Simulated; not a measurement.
## Run report: GeH₄, geometry relaxation

GeH₄, computed with RKS PBE0-D4/def2-TZVP.

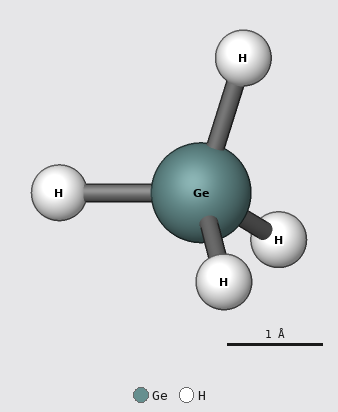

The input geometry (ball-and-stick view, seen at a tilt). Sticks mark near contacts.

**Results in brief**

| quantity | value |
| --- | --- |
| outcome | converged |
| total energy | −56575.7288 eV |
| mean-field energy | −56575.6936 eV |
| dispersion energy | −0.0353 eV |
| SCF solution under orbital rotations | stable |
| largest force (length of the vector) at the end | 0.001 eV/Å |
| dipole moment | 0.00 D |
| hardware | 4 threads of Arm Neoverse V1, 23 GiB of memory available, shared host |
| wall time | 1.4 s (CPU time 4.7 s) |
| peak memory | 0.51 GiB |

**The input**
```yaml
crystal:
  periodic: [false, false, false]
  atoms:
    - {symbol: Ge, position_ang: [-0.052895, 0.008107, 1.672538]}
    - {symbol: H, position_ang: [0.797014, 1.184686, 1.175967]}
    - {symbol: H, position_ang: [0.556642, -1.311305, 1.182628]}
    - {symbol: H, position_ang: [-1.486987, 0.145613, 1.147717]}
    - {symbol: H, position_ang: [-0.073334, 0.014986, 3.209470]}
basis:
  gaussian: {orbitals: def2-TZVP}
hamiltonian: {xc: pbe0, dispersion: d4}
relax: {f_tol: 0.005, max_steps: 200}
```

Launch command:
```bash
dft run in.yaml --threads 4 --pin off --events-out ev --progress --plain --max-ram 9574MiB
```

**What the program printed**
```
Functional definition: PBE0
  name "PBE0"
  cite "Adamo & Barone, J. Chem. Phys. 110, 6158 (1999) doi:10.1063/1.478522"
  cite "Perdew, Burke & Ernzerhof, Phys. Rev. Lett. 77, 3865 (1996) doi:10.1103/PhysRevLett.77.3865"
  parent pbe
  parameter a = 0.25
  parameter kappa = 0.804
  parameter beta = 0.06672455060314922
  exchange = (1 - a)*pbe_x(kappa = kappa, mu = beta*pi^2/3) + a*exact_x
  correlation = pbe_c(beta = beta)
577 factors; their error is unknown
mean field evaluation 1: about -56575.1724 eV, gradient 1.6e1 eV
mean field evaluation 2: about -56575.3091 eV, gradient 1.4e1 eV
mean field evaluation 4: about -56575.4191 eV, gradient 3.0e-1 eV
mean field evaluation 8: about -56575.6933 eV, gradient 2.0e-4 eV
mean field -56575.69325232 eV, -2079.1183786404 hartree, gradient 7.0e-5 eV, S^2 0.000000; 0 other end points of the search recorded, 0 dependent functions left out
the calculation of the forces begins
reference -56575.69327596 eV, -2079.1183795093 hartree; 18, 18 occupied and 54, 54 virtual orbitals, 577 factors
relax step   1: F+E_penalty+E_count = -56575.72850768 eV  Δ(F+E_penalty+E_count) = +0.000e0 eV  max|allowed force component| = 9.738e-2 eV/Å  Δτ_max = 0.0000 Å  (19 SCF iters, accepted)
these checks for a lower state are left out or cut short: starts, cluster_reference, orbital_swaps, neighbouring_geometries, increment
577 factors; their error is unknown
mean field evaluation 16: about -56575.6935 eV, gradient 4.6e-5 eV
mean field -56575.69351325 eV, -2079.1183882297 hartree, gradient 4.6e-5 eV, S^2 0.000000; 0 other end points of the search recorded, 0 dependent functions left out
the calculation of the forces begins
reference -56575.69353690 eV, -2079.1183890986 hartree; 18, 18 occupied and 54, 54 virtual orbitals, 577 factors
relax step   2: F+E_penalty+E_count = -56575.72876860 eV  Δ(F+E_penalty+E_count) = -2.609e-4 eV  max|allowed force component| = 1.514e-2 eV/Å  Δτ_max = 0.0062 Å  (21 SCF iters, accepted)
these checks for a lower state are left out or cut short: starts, cluster_reference, orbital_swaps, neighbouring_geometries, increment
577 factors; their error is unknown
mean field -56575.69353588 eV, -2079.1183890611 hartree, gradient 1.8e-5 eV, S^2 0.000000; 0 other end points of the search recorded, 0 dependent functions left out
the calculation of the forces begins
reference -56575.69355952 eV, -2079.1183899299 hartree; 18, 18 occupied and 54, 54 virtual orbitals, 577 factors
relax step   3: F+E_penalty+E_count = -56575.72879126 eV  Δ(F+E_penalty+E_count) = -2.266e-5 eV  max|allowed force component| = 1.092e-3 eV/Å  Δτ_max = 0.0017 Å  (16 SCF iters, accepted)
577 factors; their error is unknown
mean field evaluation 32: about -56575.6935 eV, gradient 1.6e-5 eV
```

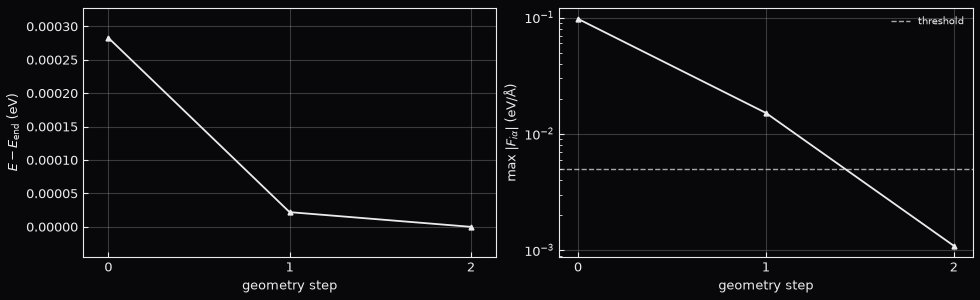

Progress of the relaxation, step by step (the first geometry is step 0 here and step 1 in the log). Ge1 moves most after the best rigid fit: 0.005 Å. Largest moves by element: Ge 0.005 Å, H 0.004 Å. The energy falls by next to nothing (0.0 eV) in 2 geometry steps. The largest force component goes from 0.097 to 0.0011 eV/Å. (Atoms are counted from 1 in the order of the input.)

```
mean field -56575.69353588 eV, -2079.1183890611 hartree, gradient 1.8e-5 eV, S^2 0.000000; 1 other end points of the search recorded, 0 dependent functions left out
the calculation of the forces begins
reference -56575.69355952 eV, -2079.1183899299 hartree; 18, 18 occupied and 54, 54 virtual orbitals, 577 factors
Total energy: -56575.72881490 eV, -2079.1196855413 hartree
Atom 0 at    -0.051909     0.008419     1.677687 Å, force     0.000008    -0.000002    -0.000069 eV/Å
Atom 1 at     0.795451     1.183845     1.173309 Å, force     0.000621     0.000818    -0.000230 eV/Å
Atom 2 at     0.554918    -1.310040     1.180226 Å, force     0.000465    -0.000943    -0.000253 eV/Å
Atom 3 at    -1.484351     0.145100     1.145280 Å, force    -0.001092     0.000107    -0.000279 eV/Å
Atom 4 at    -0.073669     0.014762     3.211818 Å, force    -0.000002     0.000020     0.000830 eV/Å
Dipole moment:     0.000003     0.000001     0.000020 e Å
```

**Trajectory as extended XYZ (Å, eV, eV/Å), 3 frames, from step=1 to step=3**
```
5
Properties=species:S:1:pos:R:3:forces:R:3 step=1 energy=-56575.72851
Ge   -0.0529    0.0081    1.6725    0.0173   0.0057   0.0974
H     0.7970    1.1847    1.1760   -0.0042   0.0002  -0.0186
H     0.5566   -1.3113    1.1826   -0.0039  -0.0037  -0.0190
H    -1.4870    0.1456    1.1477   -0.0070  -0.0009  -0.0215
H    -0.0733    0.0150    3.2095   -0.0023  -0.0014  -0.0383
5
Properties=species:S:1:pos:R:3:forces:R:3 step=2 energy=-56575.72877
Ge   -0.0517    0.0085    1.6786    0.0008   0.0003   0.0049
H     0.7949    1.1836    1.1724    0.0028   0.0020   0.0043
H     0.5543   -1.3096    1.1794    0.0035  -0.0039   0.0035
H    -1.4833    0.1449    1.1445   -0.0080   0.0012   0.0025
H    -0.0738    0.0147    3.2135    0.0009   0.0003  -0.0151
5
Properties=species:S:1:pos:R:3:forces:R:3 step=3 energy=-56575.72879
Ge   -0.0519    0.0084    1.6777    0.0000   0.0000  -0.0001
H     0.7955    1.1838    1.1733    0.0006   0.0008  -0.0002
H     0.5549   -1.3100    1.1802    0.0005  -0.0009  -0.0003
H    -1.4844    0.1451    1.1453   -0.0011   0.0001  -0.0003
H    -0.0737    0.0148    3.2118    0.0000   0.0000   0.0008
```
